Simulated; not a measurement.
# CsPbF3 (Pm-3m): from the cell to its phonons

Wanted: vibrations and spectra of CsPbF3 (Pm-3m); the cell is already relaxed. After the zone centre comes a 2×2×2 q mesh on a 6×6×6 k mesh.

Calculated with an electronic-structure code; DFT PBEsol, scalar-relativistic, plane waves, PAW; PAW set soft_1.

### 1. The starting structure

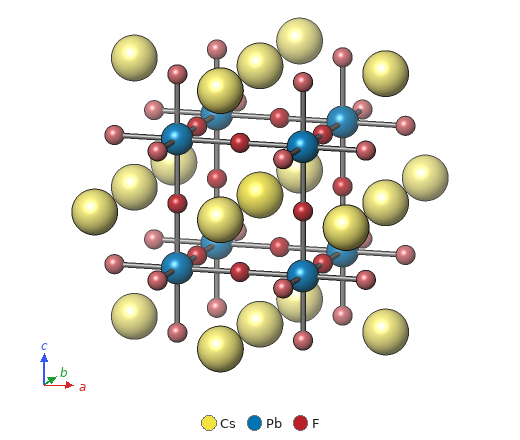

Start, viewed slightly off an axis; caesium yellow, lead blue, fluorine red. Some periodic images of atoms are drawn too.

### 2. Zone-centre response

The cell comes from relaxations at this level that are not shown. The zone centre comes first: it holds the modes that light can see, as far as symmetry allows. The response to a homogeneous field gives the Born charges and the dielectric tensor, and its change with displacement the Raman tensors.

input.yaml reads:

```yaml
crystal:
  lattice:
    - [4.8142946559, 0.0, 0.0]
    - [0.0, 4.8142946559, 0.0]
    - [0.0, 0.0, 4.8142946559]
  atoms:
    - { symbol: Cs, position: [0.5, 0.5, 0.5] }
    - { symbol: Pb, position: [0.0, 0.0, 0.0] }
    - { symbol: F, position: [0.5, 0.0, 0.0] }
    - { symbol: F, position: [0.0, 0.5, 0.0] }
    - { symbol: F, position: [0.0, 0.0, 0.5] }
kpoints:
  mp_grid: { grid: [6, 6, 6] }
hamiltonian:
  xc: pbesol
  pseudopotentials: { kind: paw, paw: { folder: soft_1 }, xc_functional: pbe }
scf:
  occupations: { method: fixed }
output:
  eigenvalues: true
phonons:
  method: dfpt
  dielectric: true
  rigid_motions: translations
  raman: true
```

On the command line:

```
dft run input.yaml --threads 4 --pin off --max-ram 10240MiB --backend cpu --events-out ev --progress --plain --runs-dir out
```

Numbers of over 12 decimals in the logs are rounded to 6 here.

Log:

```text
Engine: dft, aarch64-unknown-linux-gnu
Pseudopotentials: kind: paw
Pseudopotential: Cs, paw, valence charge 9, recommended cutoff 420 eV (normal), soft_1/Cs.paw
Pseudopotential: Pb, paw, valence charge 14, recommended cutoff 420 eV (normal), soft_1/Pb.paw
Pseudopotential: F, paw, valence charge 7, recommended cutoff 420 eV (normal), soft_1/F.paw
Functional definition: PBEsol
  exchange = pbesol_x
  correlation = pbesol_c
Crystal: 5 atoms, lattice volume = 111.583 Å³
Basis set: ecut = 420 eV, 2109 PW (Γ), exchange–correlation on 72×72×72 points (8 copies of the dense FFT grid, shifted against one another)
Bands: 27, of which v1, the nominal top of the filled ones, is band 22 counted from 1 (21 counted from 0)
Symmetry: 48 space group operations
k-points: 80 of 216 (irreducible under 2 space group operations, time reversal used)
Non-local potential: Cs, projectors of the file, l = 0: 3, l = 1: 2, l = 2: 2, l = 3: 2
Non-local potential: Pb, projectors of the file, l = 0: 2, l = 1: 2, l = 2: 2, l = 3: 1
Non-local potential: F, projectors of the file, l = 0: 2, l = 1: 2, l = 2: 1
PAW form: soft (Blöchl's): semilocal exchange-correlation on the pseudo side does not see the compensation charge
PAW frozen core: Cs, regenerated for the run's functional, and the local potential with it (the file was generated under x = pbe(κ = 0.804, μ = 0.219515), c = pbe(β = 0.066725))
PAW frozen core: Pb, regenerated for the run's functional, and the local potential with it (the file was generated under x = pbe(κ = 0.804, μ = 0.219515), c = pbe(β = 0.066725))
PAW frozen core: F, regenerated for the run's functional, and the local potential with it (the file was generated under x = pbe(κ = 0.804, μ = 0.219515), c = pbe(β = 0.066725))
PAW one-centre angular grid: Cs, 194 points (default); XC on 64 Gauss nodes
PAW one-centre angular grid: Pb, 590 points (default); XC on 64 Gauss nodes
PAW one-centre angular grid: F, 110 points (default); XC on 64 Gauss nodes
Initial density: superposition of atomic densities (chi_scale 0.1, normalization cell, long waves kept (reshape's long-wave potential 0.01 eV rms))
Initial wavefunctions: pseudopotential atomic-orbital guess
Functional: x = pbesol(κ = 0.804, μ = 0.123457), c = pbesol(β = 0.046)
SCF iter   1: F=—  HF=-19752.249077 eV  |F-HF|=—  |Δ(HF+E_count)|=         —  Δρ=1.25e-1  dr2=1.46e1  ethr=3.10e-3  ⟨swp⟩=4.8  Hψ=9373  notcnv=0  defer=188
preconditioner: auto → Resta (q_TF=auto, 2.336 Å⁻¹)  ε∞=3.6  [insulator: Δε(μ)=0.453 eV  Ē_g=14.206 eV  n_scr=26 (ndim 8)  ℏωp=22.8 eV  f_vac=0.011  ε∞_Penn≈3.6]
SCF iter   2: F=—  HF=-19749.097071 eV  |F-HF|=—  |Δ(HF+E_count)|=    3.15e0  Δρ=5.64e-2  dr2=2.36e0  ethr=3.10e-3  ⟨swp⟩=3.5  Hψ=5649  notcnv=0  defer=198
SCF iter   3: F=—  HF=-19748.584703 eV  |F-HF|=—  |Δ(HF+E_count)|=   5.12e-1  Δρ=1.46e-2  dr2=4.40e-1  ethr=3.10e-3  ⟨swp⟩=2.0  Hψ=4620  notcnv=0  defer=123
SCF iter   4: F=—  HF=-19748.454269 eV  |F-HF|=—  |Δ(HF+E_count)|=   1.30e-1  Δρ=4.75e-3  dr2=3.06e-2  ethr=1.00e-3  ⟨swp⟩=2.9  Hψ=4129  notcnv=0  defer=233
SCF iter   5: F=—  HF=-19748.450417 eV  |F-HF|=—  |Δ(HF+E_count)|=   3.85e-3  Δρ=9.67e-4  dr2=1.09e-3  ethr=6.96e-5  ⟨swp⟩=2.7  Hψ=3991  notcnv=0  defer=239
SCF iter   6: F=—  HF=-19748.450913 eV  |F-HF|=—  |Δ(HF+E_count)|=   4.96e-4  Δρ=2.36e-4  dr2=5.55e-5  ethr=2.48e-6  ⟨swp⟩=2.8  Hψ=3565  notcnv=0  defer=235
SCF iter   7: F=—  HF=-19748.450923 eV  |F-HF|=—  |Δ(HF+E_count)|=   9.39e-6  Δρ=2.85e-5  dr2=7.80e-7  ethr=1.26e-7  ⟨swp⟩=2.0  Hψ=3600  notcnv=0  defer=223
SCF iter   8: F=—  HF=-19748.450925 eV  |F-HF|=—  |Δ(HF+E_count)|=   1.81e-6  Δρ=7.25e-6  dr2=7.57e-8  ethr=1.77e-9  ⟨swp⟩=2.0  Hψ=3588  notcnv=0  defer=162
SCF iter   9: F=—  HF=-19748.450925 eV  |F-HF|=—  |Δ(HF+E_count)|=   2.24e-7  Δρ=2.37e-6  dr2=7.03e-9  ethr=1.72e-10  ⟨swp⟩=2.0  Hψ=3606  notcnv=0  defer=162
SCF iter  10: F=—  HF=-19748.450925 eV  |F-HF|=—  |Δ(HF+E_count)|=   8.27e-9  Δρ=3.27e-7  dr2=1.22e-10  ethr=1.60e-11  ⟨swp⟩=2.0  Hψ=3672  notcnv=0  defer=163
SCF iter  11: F=-19748.450925 eV  HF=-19748.450925 eV  |F-HF|=1.09e-11  |Δ(HF+E_count)|=  3.02e-10  Δρ=6.06e-8  dr2=3.36e-12  ethr=1.00e-12  ⟨swp⟩=13.9  Hψ=14615  notcnv=0
SCF 1 converged in 11 iterations: F = -19748.450925 eV  dr2 = 3.36e-12
  greatest PAW one-centre occupation: 0.985 electrons in one spin orbital (limit 2), on the Pb atom at site 1 (counted from 0), in its partial waves of l = 2
DFPT response loops at Γ: preconditioner auto → none (the input reference at scf.mixing.eps_inf says where Resta's filter doesn't serve); β = 0.50; Broyden in place of MSR1
── the response to a field inside a basis, on 8×8×8 k-points: an SCF that follows is theirs, and a resumed run solves both again ──
Bands: 23, of which v1, the nominal top of the filled ones, is band 22 counted from 1 (21 counted from 0)
k-points: 20
Initial density: handed on by an earlier stage of this run
Initial wavefunctions: pseudopotential atomic-orbital guess (no wavefunctions were taken with the density)
Eigensolver: Dense (20 Hₖ)
SCF iter   1: F=—  HF=-19748.438566 eV  |F-HF|=—  |Δ(HF+E_count)|=         —  Δρ=2.64e-4  dr2=1.72e-5  ethr=1.00e-1
preconditioner: auto → Resta (q_TF=auto, 2.336 Å⁻¹)  ε∞=3.7  [insulator: Δε(μ)=2.852 eV  Ē_g=14.190 eV  n_scr=26 (ndim 8)  ℏωp=23.3 eV  f_vac=0.066  ε∞_Penn≈3.7]
SCF iter   2: F=—  HF=-19748.438564 eV  |F-HF|=—  |Δ(HF+E_count)|=   2.10e-6  Δρ=9.25e-5  dr2=5.97e-6  ethr=3.90e-8
SCF iter   3: F=—  HF=-19748.438564 eV  |F-HF|=—  |Δ(HF+E_count)|=   2.26e-7  Δρ=5.30e-5  dr2=8.24e-7  ethr=1.36e-8
SCF iter   4: F=—  HF=-19748.438564 eV  |F-HF|=—  |Δ(HF+E_count)|=   3.09e-8  Δρ=2.89e-6  dr2=6.78e-9  ethr=1.87e-9
SCF iter   5: F=—  HF=-19748.438564 eV  |F-HF|=—  |Δ(HF+E_count)|=   2.30e-9  Δρ=4.33e-7  dr2=4.05e-10  ethr=1.54e-11
SCF iter   6: F=-19748.438564 eV  HF=-19748.438564 eV  |F-HF|=1.46e-11  |Δ(HF+E_count)|=  9.82e-11  Δρ=1.40e-7  dr2=2.99e-11  ethr=1.00e-12
SCF 1 converged in 6 iterations: F = -19748.438564 eV  dr2 = 2.99e-11
DFPT response loops at Γ: mixed as the last ones told, above
DFPT response loops at Γ: mixed as the last ones told, above
SCF converged after 11 iterations
Free energy (F): -19748.450925 eV
Harris-Foulkes:  -19748.450925 eV  (|F-HF|=1.09e-11)
Internal energy: -19748.450925 eV  (E = F + TS)
E sigma→0 (E₀):  -19748.450925 eV
Fermi energy:    5.576521 eV
--- Per-component energies (eV) ---
  E_band       = -220.320359
  E_kinetic    = 1026.732535
  E_local      = -3572.111627  (includes V_loc(G=0)·N_el)
  E_nonlocal   = 593.047819
  E_hartree    = 1395.935693
  E_xc         = -612.196388
  E_vxc        = -571.834760  (∫ρ·V_xc dr)
  E_paw        = -15809.068710  (= ΣΔE_a)
  E_vpaw       = -488.027897  (= ΣTr[D̂ρ^β])
  E_aug_tail   = 0.002092  (compensation charges beyond the density's cutoff)
  E_ewald      = -2771.126001
  E_core_change = 0.333662  (= ΣΔE_core)
  E_smearing   = -0.000000  (= −TS)
  E_closure    = 0.000000  (closes the sum)
  Σ components = -19748.450925   (vs F -19748.450925, Δ=0.00e0)
--- Band table (eV; the first three rows and the last of 80) ---
  k-point 0: bands = [... 18 lower, 1.9003, 2.0273, 2.0273, 2.0273, 9.9823, 10.2108, 10.2108, 11.8444, ... 1 higher]
  k-point 1: bands = [... 18 lower, 1.8874, 2.0075, 2.0075, 2.1424, 9.7935, 10.3607, 10.6007, 11.3970, ... 1 higher]
  k-point 2: bands = [... 18 lower, 1.8669, 1.9667, 1.9667, 2.9601, 9.1072, 10.6872, 11.0008, 11.0008, ... 1 higher]
  k-point 79: bands = [... 18 lower, 2.1952, 2.1952, 2.1952, 5.5765, 8.2028, 8.2028, 8.2028, 13.6671, ... 1 higher]
--- Phonons (Γ-DFPT): 4 representative perturbations + reference, on 80 of 216 k-points (Σ response iterations 14) ---
  k mesh reduced under 2 symmetry operations, with k and −k counted as one. Each operation leaves every solved perturbation unchanged. A smaller set is not considered because the run solves the response to a homogeneous field
  ASR residual: 6.088e-5 → 0.000e0 eV/Å²; symmetrization residual: 6.722e-6 eV/Å²
  ASR residual per site (eV/Å²): 2.70e-5 1.09e-5 6.09e-5 6.09e-5 6.09e-5
  Γ frequencies (cm⁻¹): -51.62 -51.62 -51.62 0.00 0.00 0.00 24.61 24.61 24.61 54.77 54.77 54.77 169.78 169.78 169.78
  ε∞ (high-frequency dielectric tensor):
        3.077604     0.000000     0.000000
        0.000000     3.077604     0.000000
        0.000000     0.000000     3.077604
  softest optical mode at Γ: -51.62 cm⁻¹; the repairs (sum rule, projections) moved no ω² at Γ by more than (1.52 cm⁻¹)²
  Born effective charges Z* (e; rows j = field, columns β = displacement):
    site 0:
         1.32215    0.00000   -0.00000
        -0.00000    1.32215    0.00000
         0.00000    0.00000    1.32215
    site 1:
         3.28968   -0.00000   -0.00000
         0.00000    3.28968    0.00000
         0.00000    0.00000    3.28968
    site 2:
        -3.17330    0.00000   -0.00000
         0.00000   -0.71926    0.00000
        -0.00000    0.00000   -0.71926
    site 3:
        -0.71926   -0.00000   -0.00000
        -0.00000   -3.17330    0.00000
         0.00000    0.00000   -0.71926
    site 4:
        -0.71926   -0.00000    0.00000
         0.00000   -0.71926    0.00000
         0.00000    0.00000   -3.17330
  Z* charge neutrality: 8.648e-4 e pre-enforcement
  solved inside a basis spanned on kpoints, on 8×8×8 k-points transformed towards the longest dipole: ε∞ is read to err by 7.7e-3, Z* by 1.7e-2 e (field_mesh: kpoints solves on kpoints); Z* is corrected for what the basis lacks
  Raman tensors (in the event stream and the table raman_tensors.tsv): an entry may err by 3.0e-3 Å², one of the second-order susceptibility by 1.8e-19 pm/V (basis, points and sum rule); their sum over the sites missed zero by 2.029e-20 Å² ahead of its enforcement
  optical modes at Γ without the LO–TO term, one row a degenerate level:
      ω (cm⁻¹)  modes    IR ((D/Å)²/amu)  static Raman (Å⁴/amu)  depolarisation
        -51.62      3             0.6404                 0.0000               —
         24.61      3             0.0000                 0.0000               —
         54.77      3             1.2346                 0.0000               —
        169.78      3            43.1048                 0.0000               —
  optical modes at Γ + LO–TO along q̂ = [1.0000, 0.0000, 0.0000]:
      ω (cm⁻¹)  modes    IR ((D/Å)²/amu)  static Raman (Å⁴/amu)  depolarisation
        -51.62      2             0.4269                 0.0000               —
        -48.57      1             0.0112                 0.0000               —
         24.61      3             0.0000                 0.0000               —
         54.77      2             0.8230                 0.0000               —
         59.93      1             0.0215                 0.0000               —
        169.78      2            28.7365                 0.0000               —
        347.92      1            14.9606                 0.0000               —
  optical modes at Γ + LO–TO along q̂ = [0.0000, 1.0000, 0.0000]:
      ω (cm⁻¹)  modes    IR ((D/Å)²/amu)  static Raman (Å⁴/amu)  depolarisation
        -51.62      2             0.4269                 0.0000               —
        -48.57      1             0.0112                 0.0000               —
         24.61      3             0.0000                 0.0000               —
         54.77      2             0.8230                 0.0000               —
         59.93      1             0.0215                 0.0000               —
        169.78      2            28.7365                 0.0000               —
        347.92      1            14.9606                 0.0000               —
  optical modes at Γ + LO–TO along q̂ = [0.0000, 0.0000, 1.0000]:
      ω (cm⁻¹)  modes    IR ((D/Å)²/amu)  static Raman (Å⁴/amu)  depolarisation
        -51.62      2             0.4269                 0.0000               —
        -48.57      1             0.0112                 0.0000               —
         24.61      3             0.0000                 0.0000               —
         54.77      2             0.8230                 0.0000               —
         59.93      1             0.0215                 0.0000               —
        169.78      2            28.7365                 0.0000               —
        347.92      1            14.9606                 0.0000               —
```

It took 3 min on 4 threads of Arm Neoverse V2, shared host; peak memory 1.6 GiB; 12 min of CPU time.

Reading the cycles: dr2 is the Hartree energy of the density residual (eV), the measure of convergence; HF is the Harris–Foulkes estimate of the energy, which meets the free energy F at convergence.

Numbers from this step:

```yaml
gap_on_the_k_mesh: 2.626 eV
volume_per_atom: 22.32 Å³
sum_rule_residual_before_enforcement: 6.09e-5 eV/Å²
miss_of_the_charge_sum_rule: 8.65e-4 e
estimated_error_of_the_dielectric_tensor: 0.007667
estimated_error_of_the_born_charges: 0.01652 e
point_group: m-3m
highest_optical_mode_at_the_zone_centre_no_lo_to_term: 169.8 cm⁻¹
lowest_optical_zone_centre_mode: -51.62 cm⁻¹
mean_high_frequency_dielectric_constant: 3.078
largest_born_charge_third_of_the_trace: 3.290 e
top_of_the_zone_centre_spectrum_with_the_field: 347.9 cm⁻¹
```

Without the LO-TO term. Patterns of degenerate modes are one choice out of their space. Modes at Γ, with each element's share of the kinetic energy (negative means imaginary):

```csv
mode,frequency (cm⁻¹),symmetry,Cs %,Pb %,F %
1,-51.6,T1u,20,0,80
2,-51.6,T1u,20,0,80
3,-51.6,T1u,20,0,80
4,0.0,acoustic,33,52,14
5,0.0,acoustic,33,52,14
6,0.0,acoustic,33,52,14
7,24.6,T2u,0,0,100
8,24.6,T2u,0,0,100
9,24.6,T2u,0,0,100
10,54.8,T1u,46,32,21
11,54.8,T1u,46,32,21
12,54.8,T1u,46,32,21
13,169.8,T1u,0,15,85
14,169.8,T1u,0,15,85
15,169.8,T1u,0,15,85
```

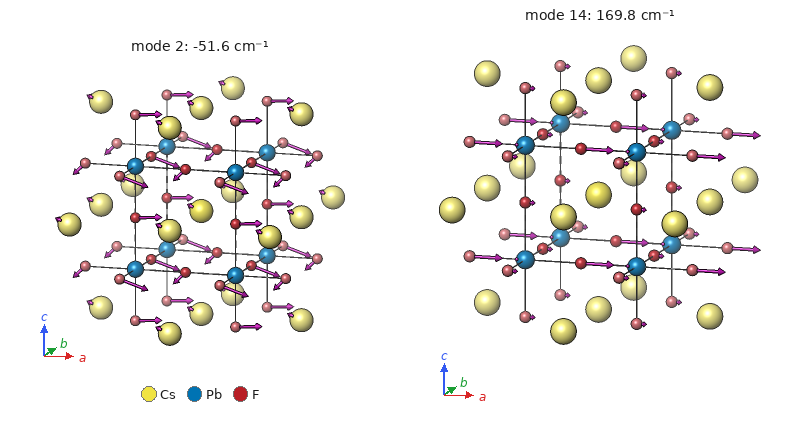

Displacement patterns of modes 2 and 14 at Γ; arrows are exaggerated. Some periodic images of atoms are drawn too.

Optical modes at the zone centre, without and with the macroscopic field of the longitudinal modes; each column is sorted by frequency, so a row need not hold one and the same mode. Modes with and without the field, by row:

```csv
rank among optical modes,no field (cm⁻¹),"q along (1, 0, 0) (cm⁻¹)"
1,-51.6,-51.6
2,-51.6,-51.6
3,-51.6,-48.6
4,24.6,24.6
5,24.6,24.6
6,24.6,24.6
7,54.8,54.8
8,54.8,54.8
9,54.8,59.9
10,169.8,169.8
11,169.8,169.8
12,169.8,347.9
```

Born charge (rows field, columns displacement) (e), principal values of the symmetric part by kind of site:

```csv
atom,atoms with these values,low,middle,high,mean
Cs1,1,1.32,1.32,1.32,1.32
Pb2,1,3.29,3.29,3.29,3.29
F3,3,-3.17,-0.72,-0.72,-1.54
```

In full for Cs1:

```
1.32 0.00 0.00
0.00 1.32 0.00
0.00 0.00 1.32
```

High-frequency dielectric tensor:

```
3.08 0.00 0.00
0.00 3.08 0.00
0.00 0.00 3.08
```

Transverse modes; imaginary modes are left out. Lines of the infrared spectrum (strongest = 100):

```csv
position (cm⁻¹),label,relative intensity
25,T2u,0.0
55,T1u,2.9
170,T1u,100
```

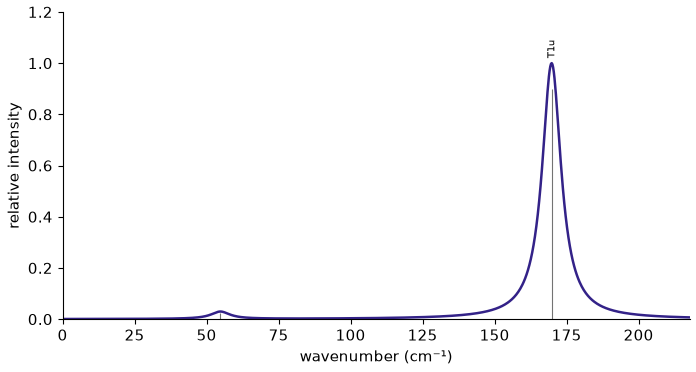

The infrared spectrum, broadened with Lorentzians of width 8 cm⁻¹; bars mark the lines.

Before it was imposed, the acoustic sum rule was missed by 6.1e-5 eV/Å² and the charge sum rule by 8.6e-4 e. Small misses are needed for a sound result but don't prove that mesh and cutoff are converged. The lowest optical mode is imaginary, 51.6i cm⁻¹, so the energy falls along it.

(Part 1 of 2 ends here.)

[Logs are printed without paths, hosts, clocks, repeated set-up lines and the standing remarks that a program may print on its own settings, such as how far it seeks lower states.]

[Hosts, paths, dates, database ids (printed as entryN), source tags and the programs' standing remarks are cut or masked in the printed files.]
